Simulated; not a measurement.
## Geometry relaxation of Si8ClO16 (part 4 of 4)

The same run, continued: Si8ClO16 (slab, 25 atoms in the cell); DFT LDA, scalar-relativistic, plane waves, PAW, PAW set soft_1, spin-polarised; cutoff 420 eV, 2×2×1 k-mesh, Fermi–Dirac smearing of 0.02 eV, collinear spins. The structure derives from an entry of the Crystallography Open Database. The input holds or restrains some coordinates. It belongs to a series of runs on one base structure; here: end point B relaxed.

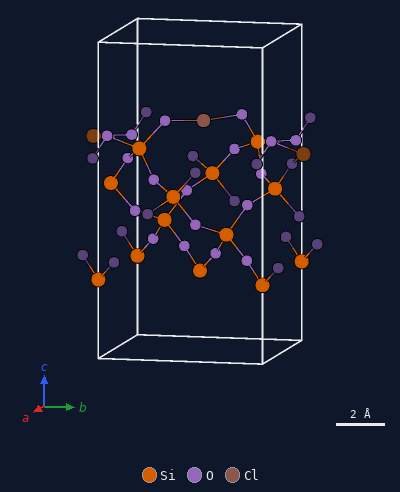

*The geometry at step 30 of the log (ball-and-stick view of the cell of the calculation, with the vacuum cut short, seen slightly off an axis; neighbours outside the cell are drawn fainter).*

Remarks:

The electronic state found may not be the lowest one. Notes on the run: a screening estimate came out negative during mixing; the PAW datasets were made with another functional; the exchange-correlation potential is rough where the density is thin.

Cost: the LDA relaxation behind this (25 atoms in its input) took 9 min of wall time on 4 threads of AMD EPYC 7B13 (Zen 3), with a peak memory of 2.1 GiB. The host was shared with other jobs. The program was a development build.
